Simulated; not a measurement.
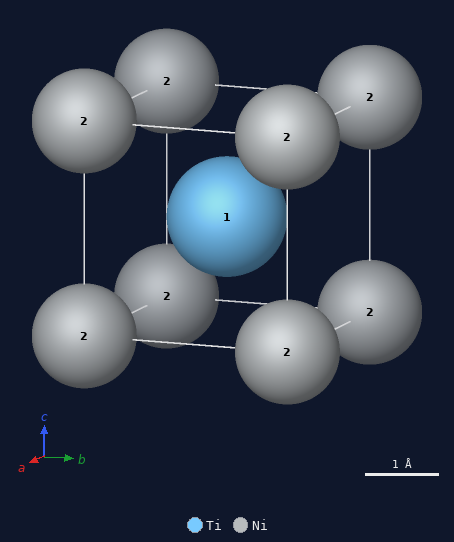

Figure 1. The input geometry (spheres-only view of the cell of the calculation, seen slightly off an axis; atoms are numbered from 1 in the order of the input).

**TiNi: single-point calculation**

System: TiNi (2 atoms in the cell).
Method: DFT PBE, scalar-relativistic, plane waves, PAW, spin-polarised.

The structure derives from an entry of the Crystallography Open Database. Figures and captions count atoms from 1; the log counts them from 0 in places.

The input:
```yaml
crystal:
  lattice:
    - [3.0149989595, 0.0, 0.0]
    - [0.0, 3.0149989595, 0.0]
    - [0.0, 0.0, 3.0149989595]
  atoms:
    - { symbol: Ti, position: [0.5, 0.5, 0.5] }
    - { symbol: Ni, position: [0.0, 0.0, 0.0], spin: 0.8 }
basis:
  ecutwfc: 420
  ecutrho_ratio: 4
kpoints:
  mp_grid: { grid: [12, 12, 12] }
hamiltonian:
  xc: pbe
scf:
  occupations: { method: gaussian, width: 0.05 }
output:
  forces: true
  stress: true
  eigenvalues: true
  populations: true
magnetization:
  spin_polarized: true
```

Run on 8 threads of Arm Neoverse V1, 24 GiB of memory available, shared host.

Launched with:
```bash
dft run input.yaml --threads 8 --pin off --max-ram 15360MiB --backend cpu --events-out ev --progress --plain --runs-dir out
```

What the program printed:
```
Engine: dft, aarch64-unknown-linux-gnu
Pseudopotentials: kind: paw
Pseudopotential: Ti, paw, valence charge 12, recommended cutoff 420 eV (normal), Ti.paw
Pseudopotential: Ni, paw, valence charge 18, recommended cutoff 420 eV (normal), Ni.paw
Functional definition: PBE
  parameter kappa = 0.804
  parameter beta = 0.06672455060314922
  exchange = pbe_x(kappa = kappa, mu = beta*pi^2/3)
  correlation = pbe_c(beta = beta)
Crystal: 2 atoms, lattice volume = 27.407 Å³
Basis set: ecut = 420 eV, 515 PW (Γ), exchange–correlation on 48×48×48 points (8 copies of the dense FFT grid, shifted against one another)
Bands: 20, of which v1, the nominal top of the filled ones, is band 15 counted from 1 (14 counted from 0)
Symmetry: 48 space group operations
Space group: Pm-3m (ITA 221), of the structure as read, at distance tolerance 3.0e-5 Å
Magnetic group: BNS 221.92 (UNI 1594), of the structure as read, at distance tolerance 3.0e-5 Å
k-points: 84 of 1728
Non-local potential: Ti, projectors of the file, l = 0: 3, l = 1: 2, l = 2: 3, l = 3: 1
Non-local potential: Ni, projectors of the file, l = 0: 3, l = 1: 2, l = 2: 3, l = 3: 1
PAW form: soft (Blöchl's): semilocal exchange-correlation on the pseudo side does not see the compensation charge
PAW one-centre angular grid: Ti, 590 points (default); XC on 64 Gauss nodes
PAW one-centre angular grid: Ni, 590 points (default); XC on 64 Gauss nodes
Initial density: superposition of atomic densities (chi_scale 0.1, normalization cell)
Starting moments: Σ|m| = 0.8 μB on 1 of 2 sites
Initial wavefunctions: pseudopotential atomic-orbital guess
Functional: x = pbe(κ = 0.804, μ = 0.2195149727645171), c = pbe(β = 0.06672455060314922)
SCF iter   1: F=—  HF=-8339.550531 eV  |F-HF|=—  |Δ(HF+E_count)|=         —  Δρ=6.72e-2 (↑6.72e-2 ↓4.25e-2)  dr2=1.32e0  dr2_m=4.99e-1  M=0.308 μB ∫|m|=0.311 μB  β_m=0.30  ethr=3.10e-3  ⟨swp⟩=3.3  Hψ=12517  notcnv=0
Mixer restart at iter 1: flushing history
preconditioner: auto → none  [metal: Δε(μ)=0.004 eV  Ē_g=4.918 eV  σ=0.050 eV  W_gap=0.04  n_scr=6 (ndim 8)  ℏωp=26.5 eV  f_vac=0.000  D(μ)=2.09/eV (n_scr^D=26)  sad-step TF]
SCF iter   2: F=—  HF=-8339.363793 eV  |F-HF|=—  |Δ(HF+E_count)|=   1.87e-1  Δρ=5.37e-2 (↑3.30e-2 ↓5.37e-2)  dr2=9.44e-1  dr2_m=3.46e-1  M=0.267 μB ∫|m|=0.267 μB  β_m=0.59  ethr=3.10e-3  ⟨swp⟩=2.0  Hψ=5434  notcnv=0  defer=76
SCF iter   3: F=—  HF=-8340.547376 eV  |F-HF|=—  |Δ(HF+E_count)|=    1.18e0  Δρ=7.41e-2 (↑7.41e-2 ↓3.85e-2)  dr2=3.41e0  dr2_m=1.29e-1  M=0.176 μB ∫|m|=0.187 μB  β_m=0.38  ethr=3.10e-3  ⟨swp⟩=3.3  Hψ=6895  notcnv=0  defer=77  recentre
SCF iter   4: F=—  HF=-8339.926182 eV  |F-HF|=—  |Δ(HF+E_count)|=   6.21e-1  Δρ=2.48e-2 (↑1.64e-2 ↓2.48e-2)  dr2=1.30e-1  dr2_m=9.12e-2  M=0.182 μB ∫|m|=0.184 μB  β_m=0.48  ethr=3.10e-3  ⟨swp⟩=3.1  Hψ=7221  notcnv=0  defer=71
SCF iter   5: F=—  HF=-8340.105044 eV  |F-HF|=—  |Δ(HF+E_count)|=   1.79e-1  Δρ=3.18e-3 (↑1.85e-3 ↓3.18e-3)  dr2=4.08e-3  dr2_m=4.96e-4  M=0.107 μB ∫|m|=0.108 μB  β_m=0.64  ethr=4.34e-4  ⟨swp⟩=2.7  Hψ=5965  notcnv=0  defer=70
SCF iter   6: F=—  HF=-8340.103744 eV  |F-HF|=—  |Δ(HF+E_count)|=   1.30e-3  Δρ=1.18e-3 (↑1.18e-3 ↓5.23e-4)  dr2=1.68e-4  dr2_m=1.48e-4  M=0.102 μB ∫|m|=0.103 μB  β_m=0.82  ethr=1.36e-5  ⟨swp⟩=2.4  Hψ=6208  notcnv=0  defer=82
SCF iter   7: F=—  HF=-8340.103976 eV  |F-HF|=—  |Δ(HF+E_count)|=   2.32e-4  Δρ=1.73e-3 (↑1.73e-3 ↓1.54e-3)  dr2=2.42e-3  dr2_m=4.86e-6  M=0.099 μB ∫|m|=0.099 μB  β_m=0.82  ethr=5.59e-7  ⟨swp⟩=2.0  Hψ=5335  notcnv=0  defer=69
SCF iter   8: F=—  HF=-8340.104066 eV  |F-HF|=—  |Δ(HF+E_count)|=   9.03e-5  Δρ=5.09e-4 (↑4.44e-4 ↓5.09e-4)  dr2=2.60e-4  dr2_m=9.18e-7  M=0.099 μB ∫|m|=0.099 μB  β_m=0.91  ethr=5.59e-7  ⟨swp⟩=2.0  Hψ=5682  notcnv=0  defer=69
SCF iter   9: F=—  HF=-8340.104113 eV  |F-HF|=—  |Δ(HF+E_count)|=   4.70e-5  Δρ=5.04e-5 (↑5.04e-5 ↓3.54e-5)  dr2=1.20e-6  dr2_m=2.32e-7  M=0.100 μB ∫|m|=0.100 μB  β_m=0.96  ethr=5.59e-7  ⟨swp⟩=2.0  Hψ=4531  notcnv=0  defer=81
SCF iter  10: F=—  HF=-8340.104114 eV  |F-HF|=—  |Δ(HF+E_count)|=   4.41e-7  Δρ=3.62e-5 (↑3.25e-5 ↓3.62e-5)  dr2=7.77e-9  dr2_m=2.95e-7  M=0.101 μB ∫|m|=0.101 μB  β_m=0.98  ethr=3.99e-9  ⟨swp⟩=2.1  Hψ=4958  notcnv=0  defer=82
SCF iter  11: F=—  HF=-8340.104114 eV  |F-HF|=—  |Δ(HF+E_count)|=   4.12e-7  Δρ=4.66e-5 (↑4.66e-5 ↓3.00e-5)  dr2=3.33e-7  dr2_m=2.84e-7  M=0.103 μB ∫|m|=0.103 μB  β_m=0.98  ethr=2.59e-11  ⟨swp⟩=2.9  Hψ=6405  notcnv=0  defer=82
SCF iter  12: F=—  HF=-8340.104116 eV  |F-HF|=—  |Δ(HF+E_count)|=   2.39e-6  Δρ=4.18e-5 (↑3.22e-5 ↓4.18e-5)  dr2=7.50e-7  dr2_m=7.27e-8  M=0.116 μB ∫|m|=0.117 μB  β_m=0.99  ethr=2.59e-11  ⟨swp⟩=3.4  Hψ=8240  notcnv=0  defer=82
SCF iter  13: F=—  HF=-8340.104116 eV  |F-HF|=—  |Δ(HF+E_count)|=   1.41e-7  Δρ=2.11e-5 (↑1.69e-5 ↓2.11e-5)  dr2=2.88e-7  dr2_m=8.28e-9  M=0.122 μB ∫|m|=0.122 μB  β_m=0.99  ethr=2.59e-11  ⟨swp⟩=3.1  Hψ=7080  notcnv=0  defer=82
SCF iter  14: F=—  HF=-8340.104116 eV  |F-HF|=—  |Δ(HF+E_count)|=   4.06e-9  Δρ=5.46e-6 (↑1.98e-6 ↓5.46e-6)  dr2=7.49e-9  dr2_m=1.32e-9  M=0.121 μB ∫|m|=0.122 μB  β_m=0.96  ethr=2.59e-11  ⟨swp⟩=2.1  Hψ=5939  notcnv=0  defer=82
SCF iter  15: F=—  HF=-8340.104116 eV  |F-HF|=—  |Δ(HF+E_count)|=  9.93e-10  Δρ=1.45e-6 (↑1.00e-6 ↓1.45e-6)  dr2=6.04e-10  dr2_m=1.23e-10  M=0.122 μB ∫|m|=0.122 μB  β_m=0.87  ethr=2.50e-11  ⟨swp⟩=2.0  Hψ=5569  notcnv=0  defer=82
SCF iter  16: F=-8340.104116 eV  HF=-8340.104116 eV  |F-HF|=5.09e-10  |Δ(HF+E_count)|=  9.97e-10  Δρ=7.47e-7 (↑6.54e-7 ↓7.47e-7)  dr2=5.56e-10  dr2_m=2.72e-12  M=0.122 μB ∫|m|=0.122 μB  ethr=2.01e-12  ⟨swp⟩=3.3  Hψ=10934  notcnv=0
SCF 1 converged in 16 iterations: F = -8340.104116 eV  dr2 = 5.56e-10
  greatest PAW one-centre occupation: 1.000 electrons in one spin orbital (limit 2), on the Ni atom at site 1 (counted from 0), in its partial waves of l = 1
Starting moments: Σ|m| = 4 μB on 2 of 2 sites
SCF iter   1: F=—  HF=-8339.946907 eV  |F-HF|=—  |Δ(HF+E_count)|=         —  Δρ=2.03e-1 (↑1.46e-1 ↓2.03e-1)  dr2=7.58e0  dr2_m=6.37e0  M=1.012 μB ∫|m|=1.012 μB  β_m=0.30  ethr=3.10e-3  ⟨swp⟩=3.3  Hψ=12347  notcnv=0
preconditioner: auto → none  [metal: Δε(μ)=0.011 eV  Ē_g=6.046 eV  σ=0.050 eV  W_gap=0.13  n_scr=6 (ndim 8)  ℏωp=26.5 eV  f_vac=0.000  D(μ)=3.54/eV (n_scr^D=56)  sad-step TF]
SCF iter   2: F=—  HF=-8339.912058 eV  |F-HF|=—  |Δ(HF+E_count)|=   3.48e-2  Δρ=1.21e-1 (↑1.21e-1 ↓5.92e-2)  dr2=2.48e0  dr2_m=1.29e0  M=1.639 μB ∫|m|=1.641 μB  β_m=0.30  ethr=3.10e-3  ⟨swp⟩=3.4  Hψ=7716  notcnv=0  defer=76
SCF iter   3: F=—  HF=-8339.817545 eV  |F-HF|=—  |Δ(HF+E_count)|=   9.45e-2  Δρ=1.01e-1 (↑6.67e-2 ↓1.01e-1)  dr2=8.63e-1  dr2_m=1.65e0  M=1.176 μB ∫|m|=1.176 μB  β_m=0.30  ethr=3.10e-3  ⟨swp⟩=2.1  Hψ=6406  notcnv=0  defer=71
SCF iter   4: F=—  HF=-8339.879585 eV  |F-HF|=—  |Δ(HF+E_count)|=   6.20e-2  Δρ=4.96e-2 (↑4.96e-2 ↓4.91e-2)  dr2=1.54e-2  dr2_m=6.03e-1  M=1.308 μB ∫|m|=1.310 μB  β_m=0.30  ethr=2.88e-3  ⟨swp⟩=2.0  Hψ=4749  notcnv=0  defer=71
SCF iter   5: F=—  HF=-8339.952130 eV  |F-HF|=—  |Δ(HF+E_count)|=   7.25e-2  Δρ=6.09e-2 (↑4.69e-2 ↓6.09e-2)  dr2=2.04e-1  dr2_m=6.97e-1  M=0.964 μB ∫|m|=0.967 μB  β_m=0.30  ethr=5.14e-5  ⟨swp⟩=2.6  Hψ=6867  notcnv=0  defer=73
SCF iter   6: F=—  HF=-8339.990461 eV  |F-HF|=—  |Δ(HF+E_count)|=   3.83e-2  Δρ=3.88e-2 (↑3.88e-2 ↓3.55e-2)  dr2=5.80e-3  dr2_m=3.45e-1  M=0.950 μB ∫|m|=0.955 μB  β_m=0.30  ethr=5.14e-5  ⟨swp⟩=2.1  Hψ=5648  notcnv=0  defer=74
SCF iter   7: F=—  HF=-8340.022144 eV  |F-HF|=—  |Δ(HF+E_count)|=   3.17e-2  Δρ=3.44e-2 (↑3.28e-2 ↓3.44e-2)  dr2=5.08e-3  dr2_m=2.83e-1  M=0.815 μB ∫|m|=0.820 μB  β_m=0.30  ethr=1.93e-5  ⟨swp⟩=1.6  Hψ=4354  notcnv=0  defer=73
SCF iter   8: F=—  HF=-8340.046075 eV  |F-HF|=—  |Δ(HF+E_count)|=   2.39e-2  Δρ=2.96e-2 (↑2.75e-2 ↓2.96e-2)  dr2=8.79e-3  dr2_m=2.03e-1  M=0.726 μB ∫|m|=0.731 μB  β_m=0.30  ethr=1.69e-5  ⟨swp⟩=1.6  Hψ=3603  notcnv=0  defer=72
SCF iter   9: F=—  HF=-8340.066227 eV  |F-HF|=—  |Δ(HF+E_count)|=   2.02e-2  Δρ=2.76e-2 (↑2.27e-2 ↓2.76e-2)  dr2=4.19e-2  dr2_m=1.52e-1  M=0.646 μB ∫|m|=0.651 μB  β_m=0.30  ethr=1.69e-5  ⟨swp⟩=2.0  Hψ=4669  notcnv=0  defer=72
SCF iter  10: F=—  HF=-8340.076860 eV  |F-HF|=—  |Δ(HF+E_count)|=   1.06e-2  Δρ=2.22e-2 (↑1.88e-2 ↓2.22e-2)  dr2=2.52e-2  dr2_m=1.01e-1  M=0.595 μB ∫|m|=0.600 μB  β_m=0.30  ethr=1.69e-5  ⟨swp⟩=1.5  Hψ=4016  notcnv=0  defer=69
Mixer restart at iter 10: flushing history
spin-set hold released at iteration 10 (site moments contracting): the magnetisation degrees of freedom join the quasi-Newton model from the next iteration; the mixer history was flushed
SCF iter  11: F=—  HF=-8340.097964 eV  |F-HF|=—  |Δ(HF+E_count)|=   2.11e-2  Δρ=2.73e-2 (↑2.73e-2 ↓1.20e-2)  dr2=2.33e-1  dr2_m=4.92e-2  M=0.582 μB ∫|m|=0.586 μB  β_m=0.34  ethr=1.69e-5  ⟨swp⟩=2.2  Hψ=6321  notcnv=0  defer=70
SCF iter  12: F=—  HF=-8340.193255 eV  |F-HF|=—  |Δ(HF+E_count)|=   9.53e-2  Δρ=5.19e-2 (↑2.62e-2 ↓5.19e-2)  dr2=1.32e0  dr2_m=7.53e-2  M=0.501 μB ∫|m|=0.503 μB  β_m=0.04  ethr=1.69e-5  ⟨swp⟩=2.7  Hψ=8034  notcnv=0  defer=72  recentre
SCF iter  13: F=—  HF=-8340.087651 eV  |F-HF|=—  |Δ(HF+E_count)|=   1.06e-1  Δρ=1.50e-2 (↑1.36e-2 ↓1.50e-2)  dr2=2.60e-3  dr2_m=5.06e-2  M=0.528 μB ∫|m|=0.532 μB  β_m=0.05  ethr=1.69e-5  ⟨swp⟩=2.7  Hψ=7581  notcnv=0  defer=68
SCF iter  14: F=—  HF=-8340.096252 eV  |F-HF|=—  |Δ(HF+E_count)|=   8.60e-3  Δρ=1.26e-2 (↑7.02e-3 ↓1.26e-2)  dr2=6.34e-3  dr2_m=2.38e-2  M=0.468 μB ∫|m|=0.472 μB  β_m=0.18  ethr=8.65e-6  ⟨swp⟩=2.7  Hψ=6861  notcnv=0  defer=66
SCF iter  15: F=—  HF=-8340.104070 eV  |F-HF|=—  |Δ(HF+E_count)|=   7.82e-3  Δρ=4.52e-3 (↑4.52e-3 ↓3.58e-3)  dr2=1.74e-2  dr2_m=3.77e-4  M=0.316 μB ∫|m|=0.318 μB  β_m=0.59  ethr=8.65e-6  ⟨swp⟩=2.0  Hψ=5650  notcnv=0  defer=66
SCF iter  16: F=—  HF=-8340.103637 eV  |F-HF|=—  |Δ(HF+E_count)|=   4.33e-4  Δρ=1.92e-3 (↑1.92e-3 ↓1.72e-3)  dr2=2.75e-3  dr2_m=9.21e-5  M=0.281 μB ∫|m|=0.282 μB  β_m=0.74  ethr=8.65e-6  ⟨swp⟩=2.0  Hψ=5371  notcnv=0  defer=66
SCF iter  17: F=—  HF=-8340.103683 eV  |F-HF|=—  |Δ(HF+E_count)|=   4.62e-5  Δρ=8.61e-4 (↑6.34e-4 ↓8.61e-4)  dr2=8.89e-5  dr2_m=1.07e-4  M=0.274 μB ∫|m|=0.274 μB  β_m=0.87  ethr=8.65e-6  ⟨swp⟩=1.0  Hψ=3299  notcnv=0  defer=66
SCF iter  18: F=—  HF=-8340.103932 eV  |F-HF|=—  |Δ(HF+E_count)|=   2.48e-4  Δρ=6.53e-4 (↑6.53e-4 ↓4.59e-4)  dr2=7.72e-5  dr2_m=5.63e-5  M=0.236 μB ∫|m|=0.236 μB  β_m=0.94  ethr=2.96e-7  ⟨swp⟩=2.1  Hψ=5126  notcnv=0  defer=66
SCF iter  19: F=—  HF=-8340.104059 eV  |F-HF|=—  |Δ(HF+E_count)|=   1.28e-4  Δρ=3.15e-4 (↑3.15e-4 ↓3.13e-4)  dr2=5.17e-5  dr2_m=1.35e-5  M=0.193 μB ∫|m|=0.193 μB  β_m=0.97  ethr=2.57e-7  ⟨swp⟩=2.2  Hψ=4998  notcnv=0  defer=66
SCF iter  20: F=—  HF=-8340.104105 eV  |F-HF|=—  |Δ(HF+E_count)|=   4.53e-5  Δρ=1.39e-4 (↑1.39e-4 ↓1.30e-4)  dr2=1.19e-5  dr2_m=2.14e-6  M=0.157 μB ∫|m|=0.158 μB  β_m=0.98  ethr=1.72e-7  ⟨swp⟩=2.0  Hψ=4469  notcnv=0  defer=66
SCF iter  21: F=—  HF=-8340.104116 eV  |F-HF|=—  |Δ(HF+E_count)|=   1.10e-5  Δρ=3.56e-5 (↑3.56e-5 ↓2.96e-5)  dr2=6.67e-7  dr2_m=1.03e-7  M=0.131 μB ∫|m|=0.131 μB  β_m=0.99  ethr=3.96e-8  ⟨swp⟩=2.1  Hψ=5229  notcnv=0  defer=66
iter 22 did not close the SCF: its close was put off for a magnetic moment that had not settled (scf_convergence_deferred on its scf_iter line)
SCF iter  22: F=-8340.104116 eV  HF=-8340.104116 eV  |F-HF|=2.61e-8  |Δ(HF+E_count)|=   6.96e-7  Δρ=1.12e-5 (↑1.12e-5 ↓7.39e-6)  dr2=3.95e-8  dr2_m=1.28e-8  M=0.125 μB ∫|m|=0.125 μB  β_m=0.99  ethr=3.33e-10  ⟨swp⟩=1.7  Hψ=9707  notcnv=0
SCF iter  23: F=—  HF=-8340.104116 eV  |F-HF|=—  |Δ(HF+E_count)|=   2.97e-8  Δρ=1.50e-5 (↑1.36e-5 ↓1.50e-5)  dr2=1.22e-7  dr2_m=6.49e-9  M=0.124 μB ∫|m|=0.125 μB  β_m=0.78  ethr=1.32e-10  ⟨swp⟩=2.0  Hψ=5838  notcnv=0  defer=69  recentre
iter 24 did not close the SCF: its close was put off for a magnetic moment that had not settled (scf_convergence_deferred on its scf_iter line)
SCF iter  24: F=-8340.104116 eV  HF=-8340.104116 eV  |F-HF|=1.55e-9  |Δ(HF+E_count)|=   3.48e-8  Δρ=2.93e-6 (↑2.93e-6 ↓2.25e-6)  dr2=2.76e-9  dr2_m=1.16e-9  M=0.122 μB ∫|m|=0.123 μB  β_m=0.89  ethr=1.32e-10  ⟨swp⟩=1.0  Hψ=9551  notcnv=0
iter 25 did not close the SCF: its close was put off for a magnetic moment that had not settled (scf_convergence_deferred on its scf_iter line)
SCF iter  25: F=-8340.104116 eV  HF=-8340.104116 eV  |F-HF|=2.91e-11  |Δ(HF+E_count)|=   3.82e-9  Δρ=5.82e-7 (↑5.59e-7 ↓5.82e-7)  dr2=5.85e-11  dr2_m=7.04e-11  M=0.122 μB ∫|m|=0.122 μB  β_m=0.94  ethr=9.20e-12  ⟨swp⟩=1.0  Hψ=9467  notcnv=0
SCF iter  26: F=-8340.104116 eV  HF=-8340.104116 eV  |F-HF|=4.37e-11  |Δ(HF+E_count)|=  2.00e-11  Δρ=2.87e-7 (↑2.87e-7 ↓1.63e-7)  dr2=5.33e-11  dr2_m=3.71e-12  M=0.122 μB ∫|m|=0.122 μB  ethr=1.00e-12  ⟨swp⟩=1.0  Hψ=7886  notcnv=0
SCF 2 converged in 26 iterations: F = -8340.104116 eV  dr2 = 5.33e-11
SCF converged after 16 iterations
Magnetization: 0.1219 μB (15.0609 up, 14.9391 down)
Absolute magnetization: 0.1221 μB (∫|ρ↑−ρ↓|, with the PAW one-centre terms)
Spin contamination: 0.0005 ħ² per cell (⟨S²⟩ above its minimum at these occupations)
Per-site moments (μB) at R_I (Å): [(0.06391553994642794, 1.0770645976656432), (0.03727900132197012, 1.0770645976656432)]
Free energy (F): -8340.104116 eV
Harris-Foulkes:  -8340.104116 eV  (|F-HF|=5.09e-10)
Internal energy: -8340.099269 eV  (E = F + TS)
E sigma→0 (E₀):  -8340.101693 eV
Entropy (-TS):   -0.004847 eV (-2.424 meV/atom)
Fermi energy:    15.984937 eV
--- Per-component energies (eV) ---
  E_band       = -460.685725
  E_kinetic    = 555.265119
  E_local      = -4627.709296  (includes V_loc(G=0)·N_el)
  E_nonlocal   = 640.975311
  E_hartree    = 1948.605799
  E_xc         = -182.952037
  E_vxc        = -232.190666  (∫ρ·V_xc dr)
  E_paw        = -2676.073639  (= ΣΔE_a)
  E_vpaw       = -694.239700  (= ΣTr[D̂ρ^β])
  E_aug_tail   = 0.000619  (compensation charges beyond the density's cutoff)
  E_ewald      = -3998.211145
  E_smearing   = -0.004847  (= −TS)
  E_closure    = 0.000000  (closes the sum)
  Σ components = -8340.104116   (vs F -8340.104116, Δ=0.00e0)
--- Forces (eV/Å), atoms counted from 1 ---
  atom   1  Ti    -0.00000000    -0.00000000     0.00000000
  atom   2  Ni    -0.00000000     0.00000000    -0.00000000
  max |Σ_I F_I| component: 4.80e-30 eV/Å
--- Stress (GPa, compression-positive) ---
       -0.724880       0.000000       0.000000
        0.000000      -0.724880       0.000000
        0.000000       0.000000      -0.724880
  P = ⅓ Tr σ = -0.7249 GPa (-7.249 kbar)
--- Band table (eV; the first three rows and the last of 168) ---
  k-point 0 ↑: bands = ["-87.5429", "-47.9273", "-47.9273", "-47.9273", "-41.2386", "-17.3554", "-17.3554", "-17.3554", "8.2160", "12.1733", "12.1733", "14.0286", "14.0286", "14.0286", "16.3732", "16.3732", "18.4606", "18.4606", "18.4606", "24.4407"]
  k-point 1 ↑: bands = ["-87.5428", "-47.9283", "-47.9273", "-47.9273", "-41.2367", "-17.3739", "-17.3540", "-17.3540", "8.3492", "12.2263", "12.2268", "14.0193", "14.0193", "14.0470", "16.3184", "16.3945", "18.2869", "18.2869", "18.4389", "23.7750"]
  k-point 2 ↑: bands = ["-87.5427", "-47.9307", "-47.9271", "-47.9271", "-41.2313", "-17.4242", "-17.3503", "-17.3503", "8.7398", "12.3655", "12.3819", "13.9953", "13.9953", "14.0983", "16.1591", "16.4289", "17.8667", "17.8667", "18.3784", "22.3863"]
  k-point 83 ↓: bands = ["-87.4987", "-47.8964", "-47.8964", "-47.8964", "-41.0951", "-17.4943", "-17.4943", "-17.4943", "13.2292", "13.2292", "13.2292", "13.8983", "13.8983", "13.8983", "14.7776", "14.7776", "19.0516", "19.0516", "21.9477", "23.7916"]
--- Löwdin populations: 2 sites ---
  site symbol       q [e]    m [muB]
     0     Ti     11.8461     0.0884
     1     Ni     17.7857     0.0313
  spilling = 0.012275 (of n_electrons = 30.000000)
```

Key numbers:

```json
{"quantity": "outcome", "value": "converged"}
{"quantity": "space group (tolerance 0.01 Å)", "value": "Pm-3m (221)"}
{"quantity": "electrons treated", "value": "30"}
{"quantity": "free energy", "value": "−8340.1041 eV"}
{"quantity": "Fermi energy", "value": "15.985 eV"}
{"quantity": "gap on the k-point mesh", "value": "none (metallic)"}
{"quantity": "net moment of the cell", "value": "0.12 μB"}
{"quantity": "integrated absolute moment", "value": "0.12 μB"}
{"quantity": "pressure", "value": "−0.72 GPa"}
{"quantity": "largest force (length of the vector)", "value": "under 0.001 eV/Å"}
{"quantity": "wall time", "value": "4.5 s (CPU time 28 s)"}
{"quantity": "peak memory", "value": "0.44 GiB"}
```
